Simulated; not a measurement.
# Geometry relaxation, with input and output: Ru (part 1 of 2)

The run: geometry relaxation of Ru (8 atoms in the cell). Method and program: DFT PBE, scalar-relativistic, plane waves, PAW, no spin polarisation.

The structure derives from a Materials Project entry. It belongs to a series of runs on one base structure; here: film's bulk on the substrate's plane, third vector and atoms relaxed.

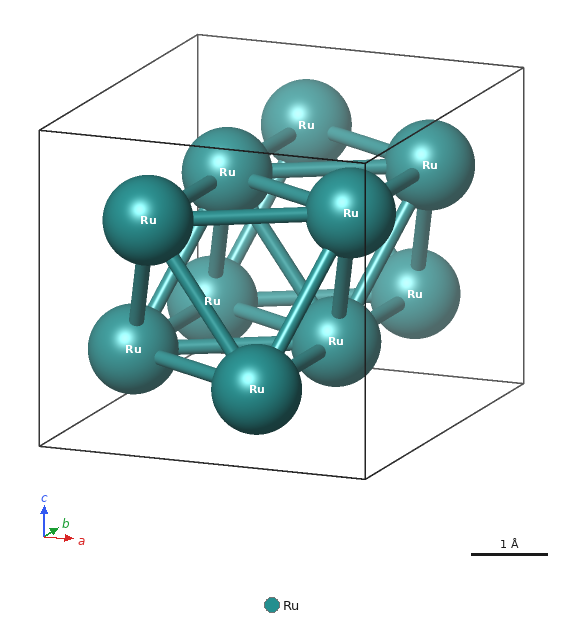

*The input geometry (ball-and-stick view of the cell of the calculation, seen slightly off an axis). An atom can appear more than once, as a periodic image.*

Near neighbours in the periodic cell (some may lie outside the picture): Ru has 12 Ru at 2.65 to 2.75 Å.

Summary:

```json
{"quantity": "outcome", "value": "converged"}
{"quantity": "space group (tolerance 0.01 Å)", "value": "Cmcm (63)"}
{"quantity": "electrons treated", "value": "128"}
{"quantity": "free energy", "value": "−47029.4754 eV"}
{"quantity": "Fermi energy", "value": "23.220 eV"}
{"quantity": "gap on the k-point mesh", "value": "none (metallic)"}
{"quantity": "pressure", "value": "0.96 GPa"}
{"quantity": "final volume", "value": "109.84 Å³"}
{"quantity": "largest force (length of the vector) at the end", "value": "0.001 eV/Å"}
{"quantity": "final cell", "value": "a = 4.643 Å, b = 5.509 Å, c = 4.294 Å, α = 90.00°, β = 90.00°, γ = 90.00°"}
{"quantity": "hardware", "value": "8 threads of Intel Xeon (Granite Rapids), 32 GiB of memory available, shared host"}
{"quantity": "wall time", "value": "14 s (CPU time 1.8 min)"}
{"quantity": "peak memory", "value": "1.1 GiB"}
```

The input:
```yaml
crystal:
  lattice:
    - [4.6433174325, 0.0, 0.0]
    - [0.0, 5.508621624, 0.0]
    - [0.0, 0.0, 4.3018555399]
  atoms:
    - { symbol: Ru, position: [0.6666666667, 0.5, 0.25] }
    - { symbol: Ru, position: [0.1666666667, 0.25, 0.25] }
    - { symbol: Ru, position: [0.6666666667, 0.0, 0.25] }
    - { symbol: Ru, position: [0.1666666667, 0.75, 0.25] }
    - { symbol: Ru, position: [0.3333333333, 0.5, 0.75] }
    - { symbol: Ru, position: [0.8333333333, 0.25, 0.75] }
    - { symbol: Ru, position: [0.3333333333, 0.0, 0.75] }
    - { symbol: Ru, position: [0.8333333333, 0.75, 0.75] }
basis:
  ecutwfc: 420
kpoints:
  mp_grid: { grid: [8, 7, 8] }
hamiltonian:
  xc: pbe
scf:
  occupations: { method: gaussian, width: 0.1 }
output:
  forces: true
  stress: true
  eigenvalues: true
relax:
  adjacent_minimum: "off"
  f_tol: 0.01
  max_steps: 50
  cell: { fix: [a, b, gamma], stress_tol: 0.1 }
```

Command:
```bash
dft run input.yaml --threads 8 --pin off --max-ram 28672MiB --backend cpu --events-out ev --progress --plain --runs-dir out
```

Output:
```
Engine: dft, x86_64-unknown-linux-gnu
Pseudopotentials: kind: paw
Pseudopotential: Ru, paw, valence charge 16, recommended cutoff 420 eV (normal), Ru.paw
Functional definition: PBE
  parameter kappa = 0.804
  parameter beta = 0.06672455060314922
  exchange = pbe_x(kappa = kappa, mu = beta*pi^2/3)
  correlation = pbe_c(beta = beta)
Crystal: 8 atoms, lattice volume = 110.034 Å³
Basis set: ecut = 420 eV, 2139 PW (Γ), exchange–correlation on 64×80×60 points (8 copies of the dense FFT grid, shifted against one another)
Bands: 77, of which v1, the nominal top of the filled ones, is band 64 counted from 1 (63 counted from 0)
Symmetry: 32 space group operations
Space group: Cmcm (ITA 63), of the structure as read, at distance tolerance 4.8e-5 Å
k-points: 100 of 448
Non-local potential: Ru, projectors of the file, l = 0: 3, l = 1: 2, l = 2: 2, l = 3: 1
PAW form: soft (Blöchl's): semilocal exchange-correlation on the pseudo side does not see the compensation charge
PAW one-centre angular grid: Ru, 590 points (default); XC on 64 Gauss nodes
Initial density: superposition of atomic densities (neutral atoms: chi_scale 0, normalization atom), corrected by the library's trained network
Initial wavefunctions: pseudopotential atomic-orbital guess
Functional: x = pbe(κ = 0.804, μ = 0.2195149727645171), c = pbe(β = 0.06672455060314922)
SCF iter   1: F=—  HF=-47029.457421 eV  |F-HF|=—  |Δ(HF+E_count)|=         —  Δρ=6.45e-3  dr2=9.13e-3  ethr=1.77e-3  ⟨swp⟩=5.2  Hψ=24061  notcnv=0
preconditioner: auto → Kerker (q_TF=auto, 2.798 Å⁻¹)  [metal: Δε(μ)=0.009 eV  Ē_g=4.851 eV  σ=0.100 eV  W_gap=0.05  n_scr=38 (ndim 8)  ℏωp=28.3 eV  f_vac=0.000  D(μ)=7.45/eV (n_scr^D=82)]
SCF iter   2: F=—  HF=-47029.469462 eV  |F-HF|=—  |Δ(HF+E_count)|=   1.20e-2  Δρ=3.78e-3  dr2=3.26e-3  ethr=7.13e-6  ⟨swp⟩=2.0  Hψ=13766  notcnv=0
SCF iter   3: F=—  HF=-47029.473876 eV  |F-HF|=—  |Δ(HF+E_count)|=   4.41e-3  Δρ=2.42e-4  dr2=2.42e-5  ethr=2.55e-6  ⟨swp⟩=2.0  Hψ=10142  notcnv=0
SCF iter   4: F=—  HF=-47029.473709 eV  |F-HF|=—  |Δ(HF+E_count)|=   1.68e-4  Δρ=7.50e-5  dr2=2.47e-6  ethr=1.89e-8  ⟨swp⟩=2.0  Hψ=13692  notcnv=0
SCF iter   5: F=—  HF=-47029.473710 eV  |F-HF|=—  |Δ(HF+E_count)|=   8.17e-7  Δρ=1.58e-5  dr2=1.97e-7  ethr=1.93e-9  ⟨swp⟩=2.7  Hψ=10500  notcnv=0
SCF iter   6: F=-47029.473710 eV  HF=-47029.473710 eV  |F-HF|=1.06e-9  |Δ(HF+E_count)|=   2.51e-8  Δρ=3.07e-6  dr2=5.76e-9  ethr=7.81e-11  ⟨swp⟩=7.2  Hψ=26429  notcnv=0
SCF 1 converged in 6 iterations: F = -47029.473710 eV  dr2 = 5.76e-9
  greatest PAW one-centre occupation: 0.998 electrons in one spin orbital (limit 2), on the Ru atom at site 3 (counted from 0), in its partial waves of l = 0
relax step   1: F+E_penalty+E_count = -47029.47370964 eV  Δ(F+E_penalty+E_count) = +0.000e0 eV  max|allowed force component| = 5.821e-2 eV/Å  Δτ_max = 0.0000 Å  P = +0.409 GPa  Ω = 110.034 Å³  fix = [a, b, gamma]  reactions: a +6.393, b -4.082 GPa  (6 SCF iters, dr2 threshold 1.00e-7 eV, accepted)
Crystal: 8 atoms, lattice volume = 109.657 Å³
Basis set: ecut = 420 eV, 2127 PW (Γ), exchange–correlation on 64×80×60 points (8 copies of the dense FFT grid, shifted against one another)
Initial density: handed on by an earlier stage of this run
Initial wavefunctions: those handed on with the density
iter 1 solved again at ethr=9.48e-7 eV; its pass at ethr=3.10e-3 eV (dr2=1.21e-3 eV) is discarded
SCF iter   1: F=—  HF=-47029.475143 eV  |F-HF|=—  |Δ(HF+E_count)|=         —  Δρ=1.33e-3  dr2=1.28e-3  ethr=9.48e-7  ⟨swp⟩=2.2  Hψ=29660  notcnv=0
preconditioner: auto → Kerker (q_TF=auto, 2.800 Å⁻¹)  [metal: Δε(μ)=0.013 eV  Ē_g=4.874 eV  σ=0.100 eV  W_gap=0.08  n_scr=38 (ndim 8)  ℏωp=28.4 eV  f_vac=0.000  D(μ)=7.36/eV (n_scr^D=82)]
SCF iter   2: F=—  HF=-47029.474887 eV  |F-HF|=—  |Δ(HF+E_count)|=   2.56e-4  Δρ=7.81e-4  dr2=4.33e-4  ethr=9.48e-7  ⟨swp⟩=1.0  Hψ=7700  notcnv=0
SCF iter   3: F=—  HF=-47029.474576 eV  |F-HF|=—  |Δ(HF+E_count)|=   3.11e-4  Δρ=1.21e-4  dr2=6.71e-6  ethr=3.38e-7  ⟨swp⟩=2.0  Hψ=10996  notcnv=0
iter 4 did not close the SCF: its close was put off for the readings that it lacked (scf_convergence_deferred on its scf_iter line)
SCF iter   4: F=-47029.474576 eV  HF=-47029.474576 eV  |F-HF|=1.39e-8  |Δ(HF+E_count)|=   5.93e-7  Δρ=1.53e-5  dr2=1.05e-7  ethr=5.24e-9  ⟨swp⟩=2.2  Hψ=12383  notcnv=0
iter 5 did not close the SCF: its close was put off for the readings that it lacked (scf_convergence_deferred on its scf_iter line)
SCF iter   5: F=-47029.474576 eV  HF=-47029.474576 eV  |F-HF|=4.36e-9  |Δ(HF+E_count)|=   3.33e-8  Δρ=5.04e-6  dr2=9.74e-9  ethr=8.23e-11  ⟨swp⟩=2.2  Hψ=14002  notcnv=0
SCF iter   6: F=-47029.474576 eV  HF=-47029.474576 eV  |F-HF|=7.28e-12  |Δ(HF+E_count)|=   5.03e-9  Δρ=7.75e-7  dr2=3.93e-10  ethr=7.61e-12  ⟨swp⟩=1.0  Hψ=20864  notcnv=0
SCF 2 converged in 6 iterations: F = -47029.474576 eV  dr2 = 3.93e-10
  greatest PAW one-centre occupation: 0.998 electrons in one spin orbital (limit 2), on the Ru atom at site 7 (counted from 0), in its partial waves of l = 0
relax step   2: F+E_penalty+E_count = -47029.47457560 eV  Δ(F+E_penalty+E_count) = -8.660e-4 eV  max|allowed force component| = 3.712e-2 eV/Å  Δτ_max = 0.0072 Å  P = +1.506 GPa  Ω = 109.657 Å³  energy of the carried Pulay correction = +1.671e-4 eV  fix = [a, b, gamma]  reactions: a +6.732, b -3.262 GPa  (6 SCF iters, dr2 threshold 8.00e-7 eV, accepted)
Crystal: 8 atoms, lattice volume = 109.841 Å³
Basis set: ecut = 420 eV, 2131 PW (Γ), exchange–correlation on 64×80×60 points (8 copies of the dense FFT grid, shifted against one another)
iter 1 solved again at ethr=1.55e-7 eV; its pass at ethr=3.10e-3 eV (dr2=1.98e-4 eV) is discarded
SCF iter   1: F=—  HF=-47029.475736 eV  |F-HF|=—  |Δ(HF+E_count)|=         —  Δρ=5.33e-4  dr2=2.05e-4  ethr=1.55e-7  ⟨swp⟩=2.5  Hψ=29268  notcnv=0
preconditioner: auto → Kerker (q_TF=auto, 2.799 Å⁻¹)  [metal: Δε(μ)=0.012 eV  Ē_g=4.861 eV  σ=0.100 eV  W_gap=0.07  n_scr=38 (ndim 8)  ℏωp=28.3 eV  f_vac=0.000  D(μ)=7.42/eV (n_scr^D=82)]
SCF iter   2: F=—  HF=-47029.475520 eV  |F-HF|=—  |Δ(HF+E_count)|=   2.17e-4  Δρ=3.12e-4  dr2=6.87e-5  ethr=1.55e-7  ⟨swp⟩=1.0  Hψ=7700  notcnv=0
SCF iter   3: F=—  HF=-47029.475500 eV  |F-HF|=—  |Δ(HF+E_count)|=   1.92e-5  Δρ=4.86e-5  dr2=1.14e-6  ethr=5.37e-8  ⟨swp⟩=2.0  Hψ=10945  notcnv=0
iter 4 did not close the SCF: its close was put off for the readings that it lacked (scf_convergence_deferred on its scf_iter line)
SCF iter   4: F=-47029.475500 eV  HF=-47029.475500 eV  |F-HF|=4.87e-10  |Δ(HF+E_count)|=   1.26e-7  Δρ=6.61e-6  dr2=2.06e-8  ethr=8.88e-10  ⟨swp⟩=2.1  Hψ=12114  notcnv=0
iter 5 did not close the SCF: its close was put off for the readings that it lacked (scf_convergence_deferred on its scf_iter line)
SCF iter   5: F=-47029.475500 eV  HF=-47029.475500 eV  |F-HF|=7.42e-10  |Δ(HF+E_count)|=   4.42e-9  Δρ=2.17e-6  dr2=1.90e-9  ethr=1.61e-11  ⟨swp⟩=2.0  Hψ=13918  notcnv=0
SCF iter   6: F=-47029.475500 eV  HF=-47029.475500 eV  |F-HF|=0.00e0  |Δ(HF+E_count)|=  8.59e-10  Δρ=3.41e-7  dr2=8.28e-11  ethr=1.48e-12  ⟨swp⟩=1.0  Hψ=20523  notcnv=0
SCF 3 converged in 6 iterations: F = -47029.475500 eV  dr2 = 8.28e-11
relax step   3: F+E_penalty+E_count = -47029.47550021 eV  Δ(F+E_penalty+E_count) = -9.246e-4 eV  max|allowed force component| = 6.490e-4 eV/Å  Δτ_max = 0.0028 Å  P = +0.961 GPa  Ω = 109.841 Å³  energy of the carried Pulay correction = +8.529e-5 eV  fix = [a, b, gamma]  reactions: a +6.538, b -3.644 GPa  (6 SCF iters, dr2 threshold 8.00e-7 eV, accepted)
Initial wavefunctions: pseudopotential atomic-orbital guess (no wavefunctions were taken with the density)
iter 1 solved again at ethr=4.19e-8 eV; its pass at ethr=3.10e-3 eV (dr2=5.36e-5 eV) is discarded
SCF iter   1: F=—  HF=-47029.475589 eV  |F-HF|=—  |Δ(HF+E_count)|=         —  Δρ=6.89e-6  dr2=9.21e-9  ethr=4.19e-8  ⟨swp⟩=3.0  Hψ=45896  notcnv=0
preconditioner: auto → Kerker (q_TF=auto, 2.799 Å⁻¹)  [metal: Δε(μ)=0.012 eV  Ē_g=4.862 eV  σ=0.100 eV  W_gap=0.07  n_scr=38 (ndim 8)  ℏωp=28.3 eV  f_vac=0.000  D(μ)=7.42/eV (n_scr^D=82)]
SCF iter   2: F=—  HF=-47029.475411 eV  |F-HF|=—  |Δ(HF+E_count)|=   1.77e-4  Δρ=3.73e-6  dr2=2.35e-9  ethr=7.19e-12  ⟨swp⟩=3.0  Hψ=19536  notcnv=0
iter 3 did not close the SCF: its close was put off for the readings that it lacked (scf_convergence_deferred on its scf_iter line)
SCF iter   3: F=-47029.475411 eV  HF=-47029.475411 eV  |F-HF|=7.28e-12  |Δ(HF+E_count)|=  9.39e-10  Δρ=4.95e-7  dr2=6.90e-11  ethr=1.83e-12  ⟨swp⟩=2.0  Hψ=14045  notcnv=0
iter 4 did not close the SCF: its close was put off for the readings that it lacked (scf_convergence_deferred on its scf_iter line)
SCF iter   4: F=-47029.475411 eV  HF=-47029.475411 eV  |F-HF|=1.46e-11  |Δ(HF+E_count)|=  1.46e-11  Δρ=1.54e-7  dr2=5.12e-12  ethr=1.00e-12  ⟨swp⟩=1.0  Hψ=7700  notcnv=0
iter 5 did not close the SCF: its close was put off for the readings that it lacked (scf_convergence_deferred on its scf_iter line)
SCF iter   5: F=-47029.475411 eV  HF=-47029.475411 eV  |F-HF|=7.28e-12  |Δ(HF+E_count)|=  1.46e-11  Δρ=2.99e-8  dr2=2.23e-13  ethr=1.00e-12  ⟨swp⟩=1.0  Hψ=7700  notcnv=0
iter 6 did not close the SCF: its close was put off for the readings that it lacked (scf_convergence_deferred on its scf_iter line)
SCF iter   6: F=-47029.475411 eV  HF=-47029.475411 eV  |F-HF|=1.46e-11  |Δ(HF+E_count)|=  1.46e-11  Δρ=6.93e-9  dr2=1.48e-14  ethr=1.00e-12  ⟨swp⟩=1.0  Hψ=7700  notcnv=0
SCF iter   7: F=-47029.475411 eV  HF=-47029.475411 eV  |F-HF|=0.00e0  |Δ(HF+E_count)|=  1.46e-11  Δρ=2.26e-9  dr2=1.49e-15  ethr=1.00e-12  ⟨swp⟩=1.5  Hψ=16010  notcnv=0
SCF 4 converged in 7 iterations: F = -47029.475411 eV  dr2 = 1.49e-15
relax step   4: F+E_penalty+E_count = -47029.47541115 eV  Δ(F+E_penalty+E_count) = +8.906e-5 eV  max|allowed force component| = 6.490e-4 eV/Å  Δτ_max = 0.0000 Å  P = +0.962 GPa  Ω = 109.841 Å³  fix = [a, b, gamma]  reactions: a +6.539, b -3.646 GPa  stress off target by 7.12e-3 GPa on what of the cell is left free  SCF on the basis re-selected at this cell (its energy is not comparable with the rows above)  (7 SCF iters)
```

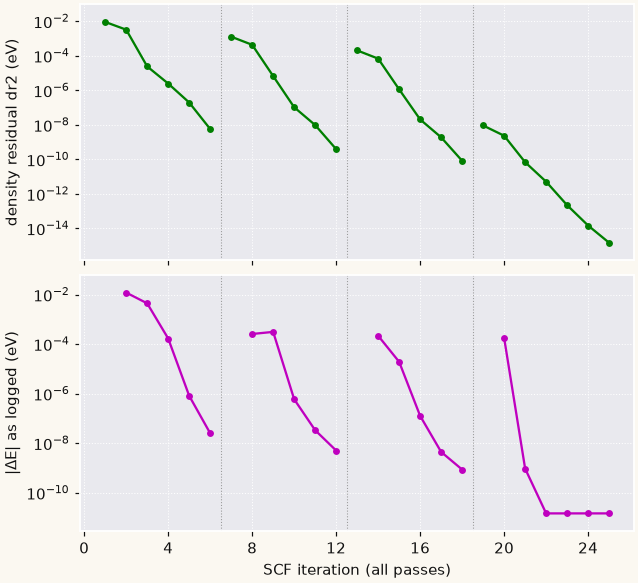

*Convergence of the self-consistent field: density residual dr2 and size of the energy change against the SCF iteration. The dotted lines part the SCF passes of the relaxation: geometry steps, rejected trials and re-solves on a re-selected basis.*

The passes take 6, 6, 6 and 7 iterations.

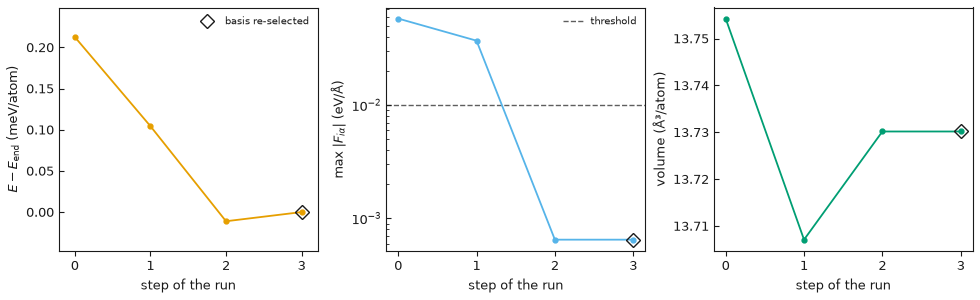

*Progress of the relaxation, step by step (the first geometry is step 0 here and step 1 in the log).*

The energy falls by 0.2 meV per atom in 2 geometry steps. Largest force component: 0.058 eV/Å at the start, 0.00065 eV/Å at the end. Pressure: 0.41 GPa at the start and 0.96 GPa at the end. The largest moves relative to the cell, 0.004 Å, are those of 8 atoms (Ru1, Ru2, Ru3, Ru4 and others). A last SCF at the same geometry on a re-selected plane-wave basis shifts the energy by +0.0 meV per atom. (Atoms are counted from 1 in the order of the input.)
